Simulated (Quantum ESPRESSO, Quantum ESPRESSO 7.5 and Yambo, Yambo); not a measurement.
# AgBr (Fm-3m): G0W0 with Yambo, start to end

How does a plane-wave GW calculation on AgBr (Fm-3m) run from the first input to the gap?

Calculated with Quantum ESPRESSO 7.5 and Yambo 5.3.0; PBE and many-body steps on it, plane waves.

The database entry behind the starting cell differs from later determinations by our own check (about 0.6 % short of the room-temperature cell), so it need not match the best structure at ambient conditions.

## (1) The structure

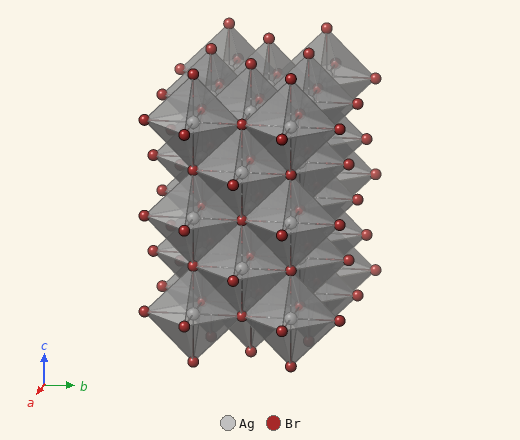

The cell as given, slightly off an axis (silver light grey, bromine red). 2×1×2 cells are drawn. This picture shows the conventional cell, with its axes. Some periodic images of atoms are drawn too.

The cell and positions come from the Crystallography Open Database and are kept as given unless a step says otherwise.

## (2) Ground state

This step: Quantum ESPRESSO 7.5; DFT, PBE, plane waves, norm-conserving pseudopotentials.

The ground-state density comes first.

pw.in

```
&control
  calculation = 'scf'
  prefix = 'x'
  outdir = 'o'
  pseudo_dir = 'pseudo'
/
&system
  ibrav = 0
  nat = 2
  ntyp = 2
  ecutwfc = 76.0
  nbnd = 23
  force_symmorphic = .true.
/
&electrons
  conv_thr = 1e-10
  electron_maxstep = 80
  mixing_beta = 0.5
/
ATOMIC_SPECIES
  Ag 107.87 Ag.upf
  Br 79.904 Br.upf
CELL_PARAMETERS angstrom
  -0.0000000000 2.8701500000 2.8701500000
  2.8701500000 0.0000000000 2.8701500000
  2.8701500000 2.8701500000 0.0000000000
ATOMIC_POSITIONS crystal
  Ag 0.0000000000 0.0000000000 0.0000000000
  Br 0.5000000000 0.5000000000 0.5000000000
K_POINTS automatic
  6 6 6 0 0 0
```

Run with:

```sh
OMP_NUM_THREADS=1 mpirun -n 4 pw.x -nk 4 -in pw.in > pw.out
```

Output:

```text
Program PWSCF v.7.5 starts

     This program is part of the open-source Quantum ESPRESSO suite
     for quantum simulation of materials; please cite
         "P. Giannozzi et al., J. Phys.:Condens. Matter 21 395502 (2009);
         "P. Giannozzi et al., J. Phys.:Condens. Matter 29 465901 (2017);
         "P. Giannozzi et al., J. Chem. Phys. 152 154105 (2020);
     in publications or presentations arising from this work. More details at
     Message from routine setup:
     using ibrav=0 with symmetry is DISCOURAGED, use correct ibrav instead

     G-vector sticks info

     bravais-lattice index     =            0
     lattice parameter (alat)  =       7.6704  a.u.
     unit-cell volume          =     319.1100 (a.u.)^3
     number of atoms/cell      =            2
     number of atomic types    =            2
     number of electrons       =        36.00
     number of Kohn-Sham states=           23
     kinetic-energy cutoff     =      76.0000  Ry
     charge density cutoff     =     304.0000  Ry
     scf convergence threshold =      1.0E-10
     mixing beta               =       0.5000
     number of iterations used =            8  plain     mixing
     Exchange-correlation= PBE
                           (   1   4   3   4   0   0   0)

     celldm(1)=   7.670408  celldm(2)=   0.000000  celldm(3)=   0.000000
     celldm(4)=   0.000000  celldm(5)=   0.000000  celldm(6)=   0.000000

     crystal axes: (cart. coord. in units of alat)
               a(1) = (  -0.000000   0.707107   0.707107 )
               a(2) = (   0.707107   0.000000   0.707107 )
               a(3) = (   0.707107   0.707107   0.000000 )

     reciprocal axes: (cart. coord. in units 2 pi/alat)
               b(1) = ( -0.707107  0.707107  0.707107 )
               b(2) = (  0.707107 -0.707107  0.707107 )
               b(3) = (  0.707107  0.707107 -0.707107 )
     Pseudo is Norm-conserving + core correction, Zval = 19.0
     Generated using ONCVPSP code by D. R. Hamann
     Using radial grid of 1538 points,  6 beta functions with:
     Pseudo is Norm-conserving + core correction, Zval = 17.0
     Generated using ONCVPSP code by D. R. Hamann
     Using radial grid of 1098 points,  6 beta functions with:
     Ag               19.00   107.87000     Ag( 1.00)
     Br               17.00    79.90400     Br( 1.00)

     48 Sym. Ops., with inversion, found

   Cartesian axes

     site n.     atom                  positions (alat units)
         1        Ag     tau(   1) = (   0.0000000   0.0000000   0.0000000  )
         2        Br     tau(   2) = (   0.7071068   0.7071068   0.7071068  )

     number of k points=    16
                       cart. coord. in units 2pi/alat
        k(    1) = (   0.0000000   0.0000000   0.0000000), wk =   0.0092593
        k(    2) = (   0.1178511   0.1178511  -0.1178511), wk =   0.0740741
        k(    3) = (   0.2357023   0.2357023  -0.2357023), wk =   0.0740741
        k(    4) = (  -0.3535534  -0.3535534   0.3535534), wk =   0.0370370
        k(    5) = (   0.2357023   0.0000000  -0.0000000), wk =   0.0555556
        k(    6) = (   0.3535534   0.1178511  -0.1178511), wk =   0.2222222
        k(    7) = (  -0.2357023  -0.4714045   0.4714045), wk =   0.2222222
        k(    8) = (  -0.1178511  -0.3535534   0.3535534), wk =   0.2222222
        k(    9) = (   0.0000000  -0.2357023   0.2357023), wk =   0.1111111
        k(   10) = (   0.4714045   0.0000000  -0.0000000), wk =   0.0555556
     [... 4 further rows ...]
        k(   15) = (  -0.1178511  -0.3535534   0.5892557), wk =   0.2222222
        k(   16) = (  -0.7071068   0.2357023   0.0000000), wk =   0.1111111

     Dense  grid:    28571 G-vectors     FFT dimensions: (  45,  45,  45)

     Initial potential from superposition of free atoms

     starting charge      35.9995, renormalised to      36.0000
     Starting wfcs are   19 randomized atomic wfcs +    4 random wfcs

     per-process dynamical memory:    25.0 Mb

     Self-consistent Calculation

     iteration #  1     ecut=    76.00 Ry     beta= 0.50

     Threshold (ethr) on eigenvalues was too large:
     Diagonalizing with lowered threshold

     total energy              =    -580.82680098 Ry
     estimated scf accuracy    <       0.02615972 Ry

     iteration #  2     ecut=    76.00 Ry     beta= 0.50

     total energy              =    -580.83395694 Ry
     estimated scf accuracy    <       0.00490549 Ry

     iteration #  3     ecut=    76.00 Ry     beta= 0.50

     total energy              =    -580.83484537 Ry
     estimated scf accuracy    <       0.00030269 Ry

     iteration #  4     ecut=    76.00 Ry     beta= 0.50

     total energy              =    -580.83487741 Ry
     estimated scf accuracy    <       0.00002288 Ry

     iteration #  5     ecut=    76.00 Ry     beta= 0.50

     total energy              =    -580.83487989 Ry
     estimated scf accuracy    <       0.00000155 Ry

     iteration #  6     ecut=    76.00 Ry     beta= 0.50

     total energy              =    -580.83488009 Ry
     estimated scf accuracy    <       0.00000002 Ry

     iteration #  7     ecut=    76.00 Ry     beta= 0.50

     total energy              =    -580.83488009 Ry
     estimated scf accuracy    <          2.1E-09 Ry

     iteration #  8     ecut=    76.00 Ry     beta= 0.50

     total energy              =    -580.83488010 Ry
     estimated scf accuracy    <          4.3E-10 Ry

     iteration #  9     ecut=    76.00 Ry     beta= 0.50

     End of self-consistent calculation

          k = 0.0000 0.0000 0.0000 (  3527 PWs)   bands (ev):

   -80.4270 -50.9589 -50.9589 -50.9585 -50.9585 -50.9585 -43.9487 -43.9487
   -43.9487  -5.3666   6.9216   6.9216   6.9216   6.9227   6.9227   7.7856
     7.7856   7.7856  10.3900  19.6462  19.6462  19.6462  20.8980

          k = 0.1179 0.1179-0.1179 (  3593 PWs)   bands (ev):

   -80.4272 -50.9590 -50.9590 -50.9585 -50.9585 -50.9585 -43.9491 -43.9488
   -43.9488  -5.2618   6.2563   6.3391   6.3391   6.9953   6.9953   7.3900
     8.4883   8.4883  11.7010  17.7741  18.8737  18.8737  20.6941

          k = 0.2357 0.2357-0.2357 (  3561 PWs)   bands (ev):

   -80.4270 -50.9590 -50.9590 -50.9585 -50.9585 -50.9585 -43.9499 -43.9489
   -43.9489  -5.0376   4.9735   5.7538   5.7538   7.1486   7.1486   7.4761
     9.3457   9.3457  13.2167  16.3783  17.1865  17.1865  21.0683

          k =-0.3536-0.3536 0.3536 (  3582 PWs)   bands (ev):

     [... further k-points ...]

     highest occupied, lowest unoccupied level (ev):     9.7176   10.3900

!    total energy              =    -580.83488010 Ry
     estimated scf accuracy    <          1.4E-11 Ry

     The total energy is the sum of the following terms:
     one-electron contribution =    -313.98120561 Ry
     hartree contribution      =     163.67628715 Ry
     xc contribution           =     -90.90372791 Ry
     ewald contribution        =    -339.62623373 Ry

     convergence has been achieved in   9 iterations

     XML data file, charge density, pseudopotentials, collected wavefunctions

=------------------------------------------------------------------------------=
   JOB DONE.
=------------------------------------------------------------------------------=
```

It took 7 s on 4 MPI ranks of Arm Neoverse V1, shared host; peak memory 0.28 GiB.

Numbers from this step:

| Property | Result |
| --- | --- |
| total energy | -7902.6611 eV |
| gap | 0.6724 eV |
| k of the valence top | 0, 0, -0.5 |
| k of the conduction bottom | 0, 0, 0 |
| least direct gap | 2.604 eV |

The gap is indirect, with the least direct gap 1.93 eV higher.

## (3) Bands along the symmetry lines

The cheap functional maps the bands first; the places of the edges decide which points the dearer methods must see.

pw.in

```
&control
  calculation = 'bands'
  prefix = 'x'
  outdir = 'o'
  pseudo_dir = 'pseudo'
/
&system
  ibrav = 0
  nat = 2
  ntyp = 2
  ecutwfc = 76.0
  nbnd = 24
  force_symmorphic = .true.
/
&electrons
  conv_thr = 1e-9
  electron_maxstep = 80
  diago_full_acc = .true.
  diago_thr_init = 5e-6
/
ATOMIC_SPECIES
  Ag 107.87 Ag.upf
  Br 79.904 Br.upf
CELL_PARAMETERS angstrom
  -0.0000000000 2.8701500000 2.8701500000
  2.8701500000 0.0000000000 2.8701500000
  2.8701500000 2.8701500000 0.0000000000
ATOMIC_POSITIONS crystal
  Ag 0.0000000000 0.0000000000 0.0000000000
  Br 0.5000000000 0.5000000000 0.5000000000
K_POINTS crystal
  50
  0.00000000 0.00000000 0.00000000 1
  0.06250000 0.00000000 0.06250000 1
  0.12500000 0.00000000 0.12500000 1
  0.18750000 0.00000000 0.18750000 1
  0.25000000 0.00000000 0.25000000 1
  0.31250000 0.00000000 0.31250000 1
  0.37500000 0.00000000 0.37500000 1
  0.43750000 0.00000000 0.43750000 1
  0.50000000 0.00000000 0.50000000 1
  0.51562500 0.03125000 0.51562500 1
  0.53125000 0.06250000 0.53125000 1
  0.54687500 0.09375000 0.54687500 1
  0.56250000 0.12500000 0.56250000 1
  0.57812500 0.15625000 0.57812500 1
  0.59375000 0.18750000 0.59375000 1
  0.60937500 0.21875000 0.60937500 1
  0.62500000 0.25000000 0.62500000 1
  0.37500000 0.37500000 0.75000000 1
  0.32812500 0.32812500 0.65625000 1
  0.28125000 0.28125000 0.56250000 1
  0.23437500 0.23437500 0.46875000 1
  0.18750000 0.18750000 0.37500000 1
  0.14062500 0.14062500 0.28125000 1
  0.09375000 0.09375000 0.18750000 1
  0.04687500 0.04687500 0.09375000 1
  0.00000000 0.00000000 0.00000000 1
  0.06250000 0.06250000 0.06250000 1
  0.12500000 0.12500000 0.12500000 1
  0.18750000 0.18750000 0.18750000 1
  0.25000000 0.25000000 0.25000000 1
  0.31250000 0.31250000 0.31250000 1
  0.37500000 0.37500000 0.37500000 1
  0.43750000 0.43750000 0.43750000 1
  0.50000000 0.50000000 0.50000000 1
  0.50000000 0.46875000 0.53125000 1
  0.50000000 0.43750000 0.56250000 1
  0.50000000 0.40625000 0.59375000 1
  0.50000000 0.37500000 0.62500000 1
  0.50000000 0.34375000 0.65625000 1
  0.50000000 0.31250000 0.68750000 1
  0.50000000 0.28125000 0.71875000 1
  0.50000000 0.25000000 0.75000000 1
  0.50000000 0.21875000 0.71875000 1
  0.50000000 0.18750000 0.68750000 1
  0.50000000 0.15625000 0.65625000 1
  0.50000000 0.12500000 0.62500000 1
  0.50000000 0.09375000 0.59375000 1
  0.50000000 0.06250000 0.56250000 1
  0.50000000 0.03125000 0.53125000 1
  0.50000000 0.00000000 0.50000000 1
```

Output:

```text
[banner, memory and clock lines left out]
Program PWSCF v.7.5 starts

     Atomic positions and unit cell read from directory:
     o/x.save/

     Message from routine setup:
     using ibrav=0 with symmetry is DISCOURAGED, use correct ibrav instead

     G-vector sticks info

     bravais-lattice index     =            0
     lattice parameter (alat)  =       7.6704  a.u.
     unit-cell volume          =     319.1100 (a.u.)^3
     number of atoms/cell      =            2
     number of atomic types    =            2
     number of electrons       =        36.00
     number of Kohn-Sham states=           24
     kinetic-energy cutoff     =      76.0000  Ry
     charge density cutoff     =     304.0000  Ry
     Exchange-correlation= PBE
                           (   1   4   3   4   0   0   0)

     celldm(1)=   7.670408  celldm(2)=   0.000000  celldm(3)=   0.000000
     celldm(4)=   0.000000  celldm(5)=   0.000000  celldm(6)=   0.000000

     crystal axes: (cart. coord. in units of alat)
               a(1) = (  -0.000000   0.707107   0.707107 )
               a(2) = (   0.707107   0.000000   0.707107 )
               a(3) = (   0.707107   0.707107   0.000000 )

     reciprocal axes: (cart. coord. in units 2 pi/alat)
               b(1) = ( -0.707107  0.707107  0.707107 )
               b(2) = (  0.707107 -0.707107  0.707107 )
               b(3) = (  0.707107  0.707107 -0.707107 )
     Pseudo is Norm-conserving + core correction, Zval = 19.0
     Generated using ONCVPSP code by D. R. Hamann
     Using radial grid of 1538 points,  6 beta functions with:
     Pseudo is Norm-conserving + core correction, Zval = 17.0
     Generated using ONCVPSP code by D. R. Hamann
     Using radial grid of 1098 points,  6 beta functions with:
     Ag               19.00   107.87000     Ag( 1.00)
     Br               17.00    79.90400     Br( 1.00)

     48 Sym. Ops., with inversion, found

   Cartesian axes

     site n.     atom                  positions (alat units)
         1        Ag     tau(   1) = (   0.0000000   0.0000000   0.0000000  )
         2        Br     tau(   2) = (   0.7071068   0.7071068   0.7071068  )

     number of k points=    50
                       cart. coord. in units 2pi/alat
        k(    1) = (   0.0000000   0.0000000   0.0000000), wk =   0.0400000
        k(    2) = (   0.0000000   0.0883883   0.0000000), wk =   0.0400000
        k(    3) = (   0.0000000   0.1767767   0.0000000), wk =   0.0400000
[...]
[... 38 further rows ...]
        k(   49) = (   0.0441942   0.7071068   0.0000000), wk =   0.0400000
        k(   50) = (   0.0000000   0.7071068   0.0000000), wk =   0.0400000

     Dense  grid:    28571 G-vectors     FFT dimensions: (  45,  45,  45)

     The potential is recalculated from file :
     o/x.save/charge-density

     Starting wfcs are   19 randomized atomic wfcs +    5 random wfcs

     Band Structure Calculation

     End of band structure calculation

          k = 0.0000 0.0000 0.0000 (  3527 PWs)   bands (ev):

   -80.4270 -50.9589 -50.9589 -50.9585 -50.9585 -50.9585 -43.9487 -43.9487
   -43.9487  -5.3666   6.9216   6.9216   6.9216   6.9226   6.9226   7.7856
     7.7856   7.7856  10.3900  19.6462  19.6462  19.6462  20.8980  21.5270

          k = 0.0000 0.0884 0.0000 (  3587 PWs)   bands (ev):

[...]
k = 0.0000 0.1768 0.0000 (  3591 PWs)   bands (ev):

[...]
k =-0.0000 0.2652 0.0000 (  3583 PWs)   bands (ev):

[...]
k = 0.0000 0.4419-0.0000 (  3559 PWs)   bands (ev):

[...]
k =-0.0000 0.5303 0.0000 (  3547 PWs)   bands (ev):

[...]
k = 0.0000 0.6187-0.0000 (  3559 PWs)   bands (ev):

[...]
k = 0.4640 0.4640-0.0000 (  3578 PWs)   bands (ev):

[...]
k = 0.3315 0.3315-0.0000 (  3561 PWs)   bands (ev):

[...]
k = 0.3094 0.7071-0.0000 (  3576 PWs)   bands (ev):

[...]
k = 0.2210 0.7071-0.0000 (  3576 PWs)   bands (ev):

[...]
k = 0.1768 0.7071-0.0000 (  3560 PWs)   bands (ev):

[...]
k = 0.0442 0.7071 0.0000 (  3558 PWs)   bands (ev):

[...]
k = 0.0000 0.7071 0.0000 (  3572 PWs)   bands (ev):

[...]
-43.9494  -4.8887   5.4380   6.6483   6.8811   6.8811   7.0829   7.3319
     7.3319   7.4335  11.3211  16.7790  18.7866  20.7737  20.7737  24.6711

     XML data file, pseudopotentials, collected wavefunctions
```

It took 5.4 s on 4 MPI ranks; peak memory 0.23 GiB.

This step gave:

```yaml
gap: 0.6724 eV
k_of_the_valence_top: 0.5, 0.5, 0.5
k_of_the_conduction_bottom: 0, 0, 0
least_direct_gap: 2.604 eV
```

The gap is 0.672 eV, as in the run before at this level.

Electronic bands along the path, in eV, zero at the top of the highest filled band:

```
    point  band 15  band 16  band 17  band 18  band 19  band 20  band 21  band 22
        Γ    -2.79    -1.93    -1.93    -1.93     0.67     9.93     9.93     9.93
        X    -2.63    -2.39    -2.39    -2.28     1.60     7.06     9.07    11.06
        U    -2.44    -2.22    -2.02    -1.21     2.97     6.84     8.24     9.19
jump to K    -2.44    -2.22    -2.02    -1.21     2.97     6.84     8.24     9.19
        Γ    -2.79    -1.93    -1.93    -1.93     0.67     9.93     9.93     9.93
        L    -2.49    -2.15     0.00     0.00     3.74     6.59     6.77     6.77
        W    -2.37    -2.29    -2.29    -1.53     3.79     7.15     7.68     7.68
        X    -2.63    -2.39    -2.39    -2.28     1.60     7.06     9.07    11.06
```

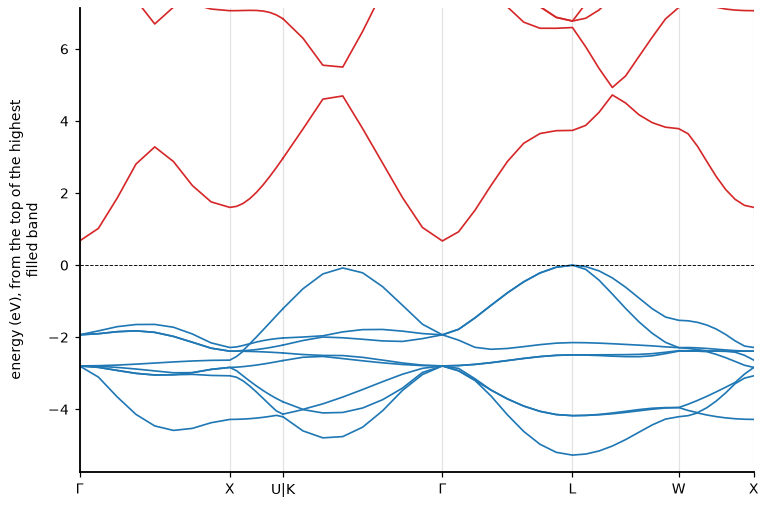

Electronic bands along the path; lines of filled and empty bands in two colours.

(Part 1 of 3 ends here.)

[Paths, hosts, dates, memory and timing lines, banners, echoed tables and standing remarks are left out of the program output.]

[Logs are printed without paths, hosts, clocks, repeated set-up lines and the standing remarks that a program may print on its own settings, such as how far it seeks lower states.]

[Runs of the session that timed out or met a known fault of the program may be left out.]

[Hosts, paths, dates, database ids (printed as entryN), source tags and the programs' standing remarks are cut or masked in the printed files.]
